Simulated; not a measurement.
# interstitial Cu in SiO2: molecular dynamics, part 2 of 3

Purpose: to see whether the interstitial stays in its void or moves on. The start is relaxed first. Runs: 300 steps of 1.5 fs under a Langevin thermostat at 600 K; 200 steps of 1 fs at constant energy, with velocities drawn for 840 K. The host cell (P4_12_12) has 24 atoms, cell charge +1; the extra atom is the last.

DFT LDA, plane waves, PAW, scalar-relativistic, no spin polarisation. Earlier steps stand in the parts before.

## 4. Run 1

300 steps of 1.5 fs under a Langevin thermostat at 600 K, from the relaxed start.

The input, input.yaml:

```yaml
crystal:
  lattice:
    - [-4.746, -4.746, 0.0]
    - [4.746, -4.746, 0.0]
    - [0.0, 0.0, 6.445]
  atoms:
    - { symbol: Si, position: [0.18071998, 0.50295198, -0.00081929] }
    - { symbol: Si, position: [0.00146865, 0.1731011, 0.25033491] }
    - { symbol: Si, position: [0.83070428, 0.50343218, 0.49880407] }
    - { symbol: Si, position: [0.00085493, 0.83325422, 0.74828157] }
    - { symbol: O, position: [0.30787685, 0.53905665, 0.2064198] }
    - { symbol: O, position: [0.96321199, 0.31164248, 0.45112231] }
    - { symbol: O, position: [0.69164667, 0.4644753, 0.70484579] }
    - { symbol: O, position: [0.03447824, 0.69043906, 0.95066133] }
    - { symbol: O, position: [0.96229128, 0.69581673, 0.54679063] }
    - { symbol: O, position: [0.6913847, 0.54188976, 0.29285278] }
    - { symbol: O, position: [0.03548251, 0.3147893, 0.04732068] }
    - { symbol: O, position: [0.30876896, 0.46790297, 0.79238757] }
    - { symbol: Si, position: [0.6726587, 0.00340914, -0.00019251] }
    - { symbol: Si, position: [0.49332162, 0.6820265, 0.25446467] }
    - { symbol: Si, position: [0.32562151, 0.00288941, 0.49980904] }
    - { symbol: Si, position: [0.49389495, 0.32435494, 0.74450778] }
    - { symbol: O, position: [0.80780617, 0.04104556, 0.20199514] }
    - { symbol: O, position: [0.4641262, 0.81038756, 0.46069637] }
    - { symbol: O, position: [0.19147673, 0.9703449, 0.70460956] }
    - { symbol: O, position: [0.53402937, 0.19381002, 0.95033439] }
    - { symbol: O, position: [0.46433404, 0.19520768, 0.5388454] }
    - { symbol: O, position: [0.19158542, 0.03549538, 0.29498023] }
    - { symbol: O, position: [0.53374528, 0.81308329, 0.04903825] }
    - { symbol: O, position: [0.80746488, 0.9653872, 0.79737862] }
    - { symbol: Cu, position: [0.76194489, 0.50504129, 0.99846932] }
total_charge: 1
basis:
  ecutwfc: 420.0
kpoints:
  mp_grid: { grid: [1, 1, 2] }
hamiltonian:
  xc: lda
  pseudopotentials: { kind: paw, paw: { folder: soft_1 } }
scf:
  occupations: { method: fermi_dirac, width: 0.05 }
  lower_state_search: "off"
md:
  timestep: 1.5
  n_steps: 300
  ensemble: nvt_langevin
  temperature: 600.0
  initial_velocities: maxwell_boltzmann
  seed: 554480
  friction: 0.01
```

Started as:

```console
$ dft run input.yaml --threads 1 --pin off --max-ram 3072MiB --backend cpu --events-out ev --progress --plain --runs-dir out
```

Log, shortened:

```text
Warning: md: disabling space-group detection — thermal motion breaks the input geometry's symmetry, so no spatial operation reduces the k-mesh or symmetrises the density; time reversal is kept, so that k and −k are solved as one point where they differ and the mesh holds both, and exact [...]
Warning: <dir> the record states the generating functional pbe (its physics header spells it `PBE`), which answers neither for hamiltonian.xc's functional nor for the lda family's — results may be inconsistent (PPs are generated against a specific XC)
[...]
Warning: RAYON_NUM_THREADS=1 ignored (pool sized by the plan → 1); use --threads N
[...]
Pseudopotentials: kind: paw
[...]
Functional definition: SPW92
[...]
Crystal: 25 atoms, lattice volume = 290.341 Å³
Basis set: ecut = 420 eV, 5661 PW (Γ)
Bands: 98, of which v1, the nominal top of the filled ones, is band 73 counted from 1 (72 counted from 0)
Symmetry: 1 space group operations
k-points: 2
[...]
SCF iter   1: F=—  HF=-20363.593590 eV  |F-HF|=—  |Δ(HF+E_count)|=         —  Δρ=1.64e-1  dr2=6.62e1  ethr=3.10e-3  ⟨swp⟩=6.0  Hψ=859  notcnv=0  defer=17
[...]
md step     0: t =     0.00 fs  T =   576.0 K  F+E_penalty+E_count = -20341.45422421 eV  E_kin = 1.861344 eV  (13 SCF iters)
[...]
md step     5: t =     7.50 fs  T =   349.9 K  F+E_penalty+E_count = -20340.66694732 eV  E_kin = 1.130604 eV  (7 SCF iters)
md step     6: t =     9.00 fs  T =   346.0 K  F+E_penalty+E_count = -20340.60252462 eV  E_kin = 1.118060 eV  (7 SCF iters)
```

## 5. The log goes on: dynamics from the start

Output, continued, shortened:

```text
md step     7: t =    10.50 fs  T =   347.2 K  F+E_penalty+E_count = -20340.60150757 eV  E_kin = 1.122000 eV  (7 SCF iters)
[...]
md step    25: t =    37.50 fs  T =   434.0 K  F+E_penalty+E_count = -20340.29338654 eV  E_kin = 1.402569 eV  (7 SCF iters)
[...]
md step    43: t =    64.50 fs  T =   555.2 K  F+E_penalty+E_count = -20340.36239139 eV  E_kin = 1.794148 eV  (7 SCF iters)
[...]
  atom   3  Si     1.36306464     3.94575881     0.17710362
  atom   4  Si     1.20941079    -2.14173047    -0.03880331
  atom   5  O     -0.06249759     1.04805899     0.44370089
  atom   6  O      1.04664009    -0.52206422     2.08609916
  atom   7  O     -1.60205013    -0.20374022    -1.35377904
  atom   8  O      1.33360379    -0.23196148    -0.60317106
[...]
--- MD trajectory: 300 steps, t = 0.0 → 450.0 fs ---
  final state: T = 537.8 K   F+E_penalty+E_count = -20339.85477483 eV   E_kin = 1.737926 eV
```

Wall time 15 min (1 thread of Arm Neoverse V1, shared host); peak memory 0.49 GiB.

## 6. Frames and traces

One step in 22; energies are changes from step 0; msd is the mean square displacement from the start, the centre of mass held:

| time (fs) | T (K) | potential energy change (meV/atom) | msd Cu (Å²) | msd O (Å²) | msd Si (Å²) |
| --- | --- | --- | --- | --- | --- |
| 0.0 | 576 | 0.0 | 0.000 | 0.000 | 0.000 |
| 33.0 | 377 | 45.0 | 0.016 | 0.026 | 0.011 |
| 66.0 | 529 | 48.7 | 0.012 | 0.064 | 0.010 |
| 99.0 | 524 | 67.2 | 0.022 | 0.075 | 0.020 |
| 132.0 | 446 | 49.8 | 0.046 | 0.058 | 0.021 |
| 165.0 | 419 | 47.6 | 0.067 | 0.040 | 0.013 |
| 198.0 | 373 | 54.2 | 0.058 | 0.025 | 0.014 |
| 231.0 | 534 | 74.7 | 0.024 | 0.025 | 0.006 |
| 264.0 | 656 | 78.9 | 0.012 | 0.027 | 0.008 |
| 297.0 | 658 | 76.1 | 0.041 | 0.023 | 0.013 |
| 330.0 | 621 | 65.5 | 0.031 | 0.035 | 0.006 |
| 363.0 | 678 | 67.7 | 0.028 | 0.037 | 0.011 |
| 396.0 | 561 | 91.1 | 0.070 | 0.073 | 0.015 |
| 429.0 | 404 | 78.2 | 0.117 | 0.078 | 0.023 |
| 450.0 | 538 | 64.0 | 0.139 | 0.071 | 0.023 |

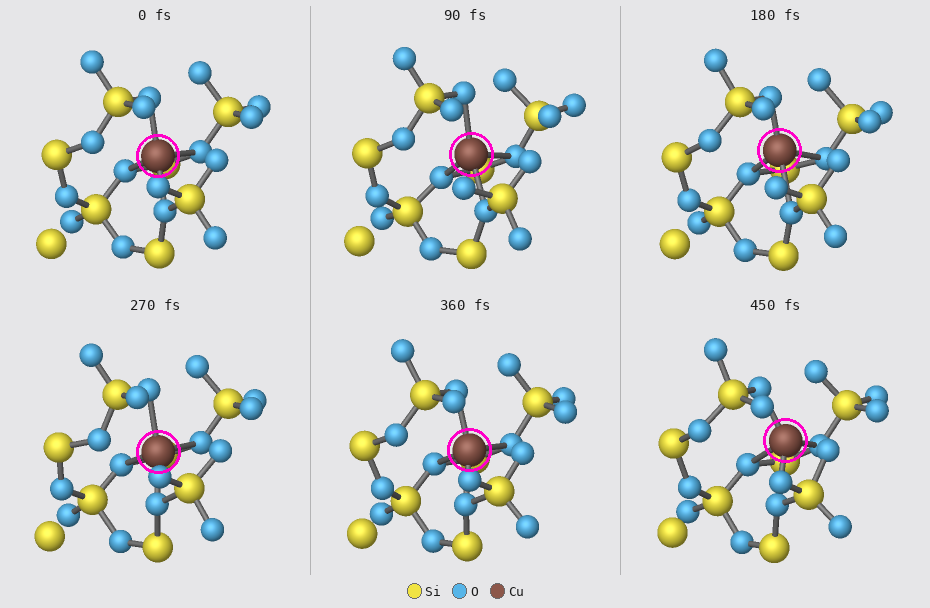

Six frames of the run, seen from a free direction. Each atom of the cell is drawn once, at one copy chosen for all pictures, so bonds across the cell's faces may be missing. Atoms are followed across the cell's faces. Sticks are the contacts of the first frame, kept unless stretched by 40 %.

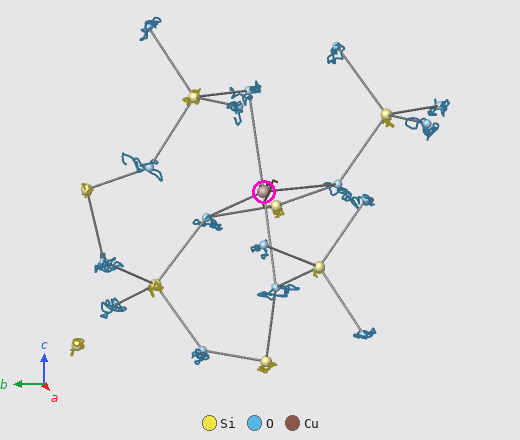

The track of every atom over the whole run, drawn from its starting place (pale balls).

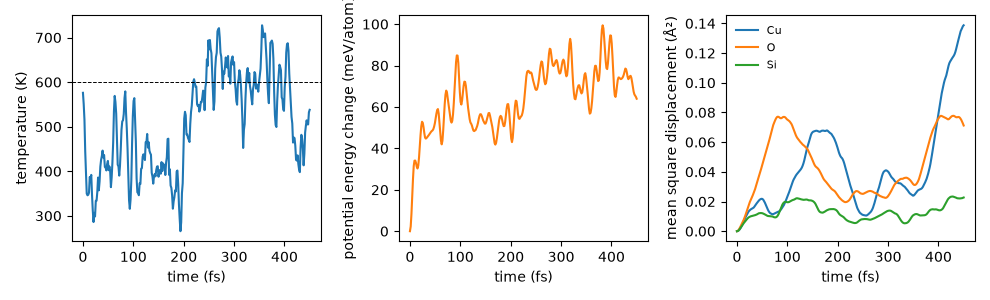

Time series of the run, each on its own scale. The dashed line is the set temperature.

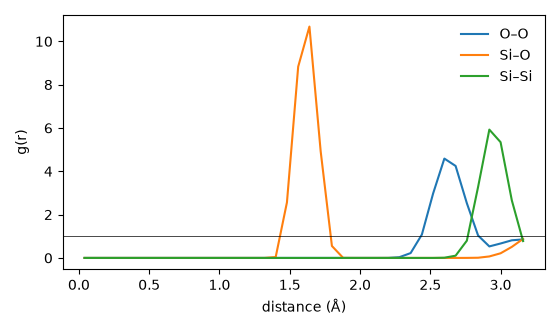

Pair distribution functions over the second half of the run, in bins of 0.08 Å, lightly smoothed, out to 3.2 Å.

First peaks of g(r) (not always the tallest), and, where a minimum follows, the mean number of second-named atoms round a first-named one up to the next minimum:

```csv
pair,peak (Å),height,minimum (Å),neighbours
O–O,2.60,4.6,2.92,6.2
Si–O,1.64,10.7,1.96,4.0
```

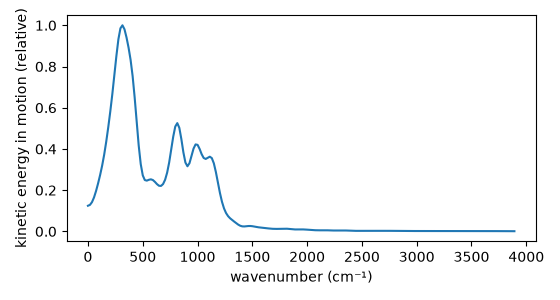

Power spectrum of the mass-weighted velocities; a run of 450 fs resolves no finer than about 150 cm⁻¹.

Maxima of the velocity power spectrum (cm⁻¹, relative height; resolution about 150 cm⁻¹): 320 (100), 570 (25), 820 (53), 980 (42), 1110 (36).

## 7. Positions and forces

Positions (Å) and forces (eV/Å):

```xyz
25
Lattice="-4.746 -4.746 0.000 4.746 -4.746 0.000 0.000 0.000 6.445" Properties=species:S:1:pos:R:3:forces:R:3 pbc="T T T" time_fs=112.5 T=373 dE=1.6653
Si    1.433   -3.339   -0.152   -1.392    2.910   -1.060
Si    0.806   -0.850    1.477   -0.047    1.259   -0.603
Si   -1.605   -6.208    3.139    2.518   -0.065   -1.169
Si    4.005   -3.780    4.719   -1.360   -0.170    0.774
O     1.191   -3.958    1.244    0.324   -1.304    1.911
O    -3.051   -6.258    2.612   -1.375    0.054    0.538
O    -1.305   -5.455    4.548   -0.515    1.044   -0.386
O     2.953   -3.215    5.910    2.770   -0.239   -0.704
O    -1.230   -7.725    3.426    0.870   -0.695   -0.189
O    -0.657   -5.556    1.840   -0.936   -0.786    2.427
O     0.952   -1.729    0.132    0.664   -0.664   -0.572
O     0.683   -3.988    5.030    0.194    0.303    0.522
Si   -3.208   -3.170    0.037    2.163    0.330    0.168
Si    1.017   -5.472    1.726   -1.733    0.181   -0.203
Si   -1.426   -1.472    3.296    1.156    3.138   -0.022
Si   -0.897   -3.862    4.740    0.890   -0.647    0.776
O    -3.354   -4.016    1.379   -1.212   -2.479   -0.309
O     1.772   -5.942    3.038   -0.890   -0.044    0.263
O     3.848   -5.370    4.627   -0.830   -0.774   -1.361
O    -1.616   -3.290    6.047   -0.848    0.239    0.038
O    -1.022   -2.970    3.429   -0.365   -1.597   -0.066
O    -0.710   -0.812    1.978   -0.478   -0.299    0.323
O     1.152   -6.448    0.484    0.698    0.522   -0.837
O     0.775   -8.256    5.135   -0.440   -0.086   -0.258
Cu   -1.376   -5.955    6.533    0.174   -0.131    0.002
25
Lattice="-4.746 -4.746 0.000 4.746 -4.746 0.000 0.000 0.000 6.445" Properties=species:S:1:pos:R:3:forces:R:3 pbc="T T T" time_fs=225.0 T=590 dE=1.4809
Si    1.516   -3.242   -0.121   -0.250   -1.059   -0.283
Si    0.870   -0.843    1.529   -2.525   -1.000    0.725
Si   -1.547   -6.236    3.172   -2.087   -2.957    1.179
Si    3.994   -3.871    4.737   -2.042   -1.988   -1.376
O     1.152   -3.977    1.257   -0.221   -0.746    0.248
O    -3.136   -5.958    2.909    1.444   -0.634   -0.633
O    -1.246   -5.482    4.568    0.915    1.057    0.066
O     3.081   -3.298    5.967    0.707   -0.195    0.144
O    -1.307   -7.891    3.371    0.300    2.083    0.335
O    -0.744   -5.646    1.912   -0.461    0.169   -0.249
O     1.241   -1.685    0.147   -0.347    1.183    1.092
O     0.799   -3.876    5.025   -1.646    0.536   -0.342
Si   -3.141   -3.253   -0.037   -0.818    1.365   -0.485
Si    0.828   -5.527    1.607    2.562   -0.350   -2.046
Si   -1.541   -1.465    3.181    0.264   -0.255    1.092
Si   -0.827   -3.854    4.717    0.926   -0.986    0.212
O    -3.757   -4.062    1.205    1.308    1.236   -0.725
O     1.643   -6.166    2.804   -0.450    0.941    0.881
O     3.828   -5.525    4.528   -0.945    1.677   -0.129
O    -1.554   -3.447    6.083   -1.033    0.247    1.003
O    -1.433   -3.050    3.487    1.004   -0.858   -0.055
O    -0.717   -0.911    1.959    1.059   -0.589   -1.540
O     1.219   -6.451    0.286   -0.190    0.746    0.660
O     0.729   -8.340    5.075    2.471    0.365    0.685
Cu   -1.315   -6.021    6.551    0.056    0.010   -0.457
25
Lattice="-4.746 -4.746 0.000 4.746 -4.746 0.000 0.000 0.000 6.445" Properties=species:S:1:pos:R:3:forces:R:3 pbc="T T T" time_fs=337.5 T=584 dE=1.7280
Si    1.494   -3.357   -0.037    2.899   -0.168   -2.744
Si    0.834   -0.932    1.470   -1.854   -0.148    2.647
Si   -1.490   -6.379    3.090   -2.121    0.870   -0.268
Si    4.018   -3.961    4.725    1.390    0.535   -0.216
O     1.163   -4.106    1.267   -0.690   -0.090    1.929
O    -3.026   -6.065    2.780   -0.640    0.294   -0.283
O    -1.105   -5.503    4.391    0.714   -0.066    0.130
O     3.103   -3.575    5.982   -0.729    0.356    0.927
O    -1.318   -7.877    3.459    0.844   -1.413    0.093
O    -0.759   -5.809    1.766    2.300   -0.168   -1.002
O     1.501   -1.818    0.320   -0.212    1.555   -1.002
O     0.727   -3.783    5.084   -1.464    0.151   -0.720
Si   -3.191   -3.278    0.014    0.555    0.524   -1.067
Si    0.899   -5.620    1.576    0.665   -1.852    1.724
Si   -1.545   -1.611    3.176    3.125    1.002   -1.533
Si   -0.866   -3.928    4.726    0.762   -0.113    1.890
O    -3.917   -4.079    1.228    0.849   -0.044   -0.993
O     1.694   -6.196    2.923   -4.265    2.095   -1.399
O     3.880   -5.507    4.370   -0.151   -0.535   -0.127
O    -1.624   -3.690    6.170   -0.140    0.035   -0.225
O    -1.482   -3.147    3.525    0.840   -1.028   -0.091
O    -0.735   -1.337    1.745    0.753    0.049    0.988
O     1.626   -6.444    0.411   -1.032   -0.884   -0.871
O     0.895   -8.303    4.975   -2.262   -0.328    1.106
Cu   -1.205   -5.972    6.208   -0.135   -0.626    1.107
25
Lattice="-4.746 -4.746 0.000 4.746 -4.746 0.000 0.000 0.000 6.445" Properties=species:S:1:pos:R:3:forces:R:3 pbc="T T T" time_fs=450.0 T=538 dE=1.5994
Si    1.494   -3.304   -0.225   -2.377    0.833    0.090
Si    0.772   -0.936    1.513    0.046    0.654   -1.794
Si   -1.500   -6.533    3.071    1.363    3.946    0.177
Si    3.936   -3.899    4.761    1.209   -2.142   -0.039
O     1.040   -4.169    1.027   -0.062    1.048    0.444
O    -2.944   -6.077    2.608    1.047   -0.522    2.086
O    -0.902   -5.678    4.416   -1.602   -0.204   -1.354
O     3.044   -3.388    6.003    1.334   -0.232   -0.603
O    -1.356   -8.028    3.362    0.215   -2.454    0.938
O    -0.458   -6.062    1.887   -1.659   -0.591   -0.919
O     1.278   -1.720    0.177   -0.139   -0.433   -0.435
O     0.610   -3.725    4.930    2.339    1.000    0.601
Si   -3.127   -3.308    0.049   -0.673    0.025   -1.559
Si    1.057   -5.652    1.546    0.678   -0.637    0.003
Si   -1.550   -1.518    3.265   -0.066   -0.602   -0.620
Si   -0.892   -4.041    4.631   -0.283   -1.653    1.979
O    -3.947   -4.107    1.209    1.356    1.320   -0.693
O     1.641   -5.869    3.027    1.461   -0.018   -0.178
O     3.838   -5.546    4.536   -0.023    1.518    0.516
O    -1.614   -3.899    6.156   -0.942    0.534   -0.909
O    -1.503   -3.139    3.526   -0.629    1.053   -1.184
O    -0.711   -1.166    1.902   -2.087   -1.111    1.410
O     1.846   -6.455    0.341   -1.274   -1.188    0.870
O     0.719   -8.294    5.096    0.694    0.505    1.043
Cu   -1.381   -5.800    6.605    0.075   -0.652    0.130
```

On run 1: Against a set 600 K the second half averages 588 K with a spread of 76 K (in equilibrium 25 atoms would scatter by about 98 K, over a far longer run). The farthest move is 0.61 Å against a mean nearest distance of 1.6 Å: a large displacement, and the run is too short to tell whether atoms leave their places. The interstitial Cu25 strays up to 0.42 Å from where this run began and ends 0.42 Å from it (the host's drift taken out), so it has kept its site.

## 8. Run 2

200 steps of 1 fs at constant energy, with velocities drawn for 840 K, starting from the last frame of an earlier run, with new velocities.

The input, input.yaml:

```yaml
crystal:
  lattice:
    - [-4.746, -4.746, 0.0]
    - [4.746, -4.746, 0.0]
    - [0.0, 0.0, 6.445]
  atoms:
    - { symbol: Si, position: [0.19069502, 0.50540145, -0.03496479] }
    - { symbol: Si, position: [0.01722605, 0.17997438, 0.23473471] }
    - { symbol: Si, position: [0.84631391, 0.53021768, 0.47646155] }
    - { symbol: Si, position: [-0.00389966, 0.82538487, 0.73870158] }
    - { symbol: O, position: [0.3296939, 0.54874739, 0.15935667] }
    - { symbol: O, position: [0.95031879, 0.33006534, 0.40469251] }
    - { symbol: O, position: [0.69316289, 0.50315112, 0.68514982] }
    - { symbol: O, position: [0.0362581, 0.67769302, 0.93149185] }
    - { symbol: O, position: [0.9886489, 0.70297897, 0.52159487] }
    - { symbol: O, position: [0.68693005, 0.5903931, 0.29276941] }
    - { symbol: O, position: [0.04664366, 0.31581972, 0.02750516] }
    - { symbol: O, position: [0.32813843, 0.45667778, 0.76495152] }
    - { symbol: Si, position: [0.67790378, 0.01903476, 0.0075484] }
    - { symbol: Si, position: [0.48402478, 0.70680535, 0.23988317] }
    - { symbol: Si, position: [0.323229, -0.00328273, 0.50656362] }
    - { symbol: Si, position: [0.51971099, 0.33167767, 0.71862652] }
    - { symbol: O, position: [0.8485411, 0.01682276, 0.18752647] }
    - { symbol: O, position: [0.44546915, 0.79120068, 0.46959819] }
    - { symbol: O, position: [0.17996865, 0.98868277, 0.70374491] }
    - { symbol: O, position: [0.58076937, 0.24070526, 0.95509298] }
    - { symbol: O, position: [0.48903618, 0.17239792, 0.54713347] }
    - { symbol: O, position: [0.1977722, 0.04795557, 0.29508373] }
    - { symbol: O, position: [0.48554044, 0.87452376, 0.05295751] }
    - { symbol: O, position: [0.79806689, 0.94959856, 0.79068273] }
    - { symbol: Cu, position: [0.75658254, 0.46557967, 1.02488654] }
total_charge: 1
basis:
  ecutwfc: 250.0
kpoints:
  mp_grid: { grid: [1, 1, 2] }
hamiltonian:
  xc: lda
  pseudopotentials: { kind: paw, paw: { folder: soft_1 } }
scf:
  occupations: { method: fermi_dirac, width: 0.05 }
  lower_state_search: "off"
  max_iter: 92
md:
  timestep: 1
  n_steps: 200
  ensemble: nve
  temperature: 840.0
  initial_velocities: maxwell_boltzmann
  seed: 647548
```

Started as:

```console
$ dft run input.yaml --threads 1 --pin off --max-ram 3072MiB --backend cpu --events-out ev --progress --plain --runs-dir out
```

Log, shortened:

```text
Warning: md: disabling space-group detection — thermal motion breaks the input geometry's symmetry, so no spatial operation reduces the k-mesh or symmetrises the density; time reversal is kept, so that k and −k are solved as one point where they differ and the mesh holds both, and exact [...]
Warning: basis.ecutwfc = 250 eV is below the records' recommended 420 eV, and the density's cutoff is lower with it unless basis.ecutrho_ratio is high enough to keep the records' density cutoff: compare with a run at a higher cutoff
Warning: <dir> the record states the generating functional pbe (its physics header spells it `PBE`), which answers neither for hamiltonian.xc's functional nor for the lda family's — results may be inconsistent (PPs are generated against a specific XC)
[...]
Warning: RAYON_NUM_THREADS=1 ignored (pool sized by the plan → 1); use --threads N
[...]
md step     0: t =     0.00 fs  T =   840.0 K  F+E_penalty+E_count = -20314.56323471 eV  E_kin = 2.605882 eV  conserved = -20311.95735313 eV  (12 SCF iters)
[...]
md step     3: t =     3.00 fs  T =   816.4 K  F+E_penalty+E_count = -20314.48849080 eV  E_kin = 2.532563 eV  conserved = -20311.95592830 eV  (8 SCF iters)
[...]
md step     6: t =     6.00 fs  T =   719.0 K  F+E_penalty+E_count = -20314.18408698 eV  E_kin = 2.230404 eV  conserved = -20311.95368254 eV  (3 SCF iters)
[...]
md step     9: t =     9.00 fs  T =   638.8 K  F+E_penalty+E_count = -20313.93507852 eV  E_kin = 1.981580 eV  conserved = -20311.95349839 eV  (5 SCF iters)
md step    10: t =    10.00 fs  T =   620.4 K  F+E_penalty+E_count = -20313.87802073 eV  E_kin = 1.924544 eV  conserved = -20311.95347703 eV  (8 SCF iters)
md step    11: t =    11.00 fs  T =   606.3 K  F+E_penalty+E_count = -20313.83418937 eV  E_kin = 1.880839 eV  conserved = -20311.95335054 eV  (4 SCF iters)
```

## 9. The log goes on: dynamics from the last frame of the run before

Output, continued, shortened:

```text
md step    12: t =    12.00 fs  T =   597.1 K  F+E_penalty+E_count = -20313.80537383 eV  E_kin = 1.852221 eV  conserved = -20311.95315298 eV  (4 SCF iters)
[...]
md step    27: t =    27.00 fs  T =   664.1 K  F+E_penalty+E_count = -20314.01402338 eV  E_kin = 2.060175 eV  conserved = -20311.95384805 eV  (3 SCF iters)
[...]
  atom   4  Si     0.79278088     2.40133800     0.59661757
  atom   5  O     -0.63472696    -3.18871376     2.91590478
  atom   6  O     -1.90168075     0.34206094    -1.94072200
  atom   7  O      0.74957268     1.62199638     0.98076055
  atom   8  O      0.37281379    -0.17798392    -1.05653261
[...]
--- MD trajectory: 200 steps, t = 0.0 → 200.0 fs ---
  final state: T = 682.3 K   F+E_penalty+E_count = -20314.07052091 eV   E_kin = 2.116516 eV
  conserved energy: peak-to-peak 7.490e-3 eV (2.996e-4 eV/atom) over 200.0 fs
```

Wall time 4 min (1 thread of Arm Neoverse V1, shared host); peak memory 0.39 GiB.

(Part 2 of 3 ends here.)
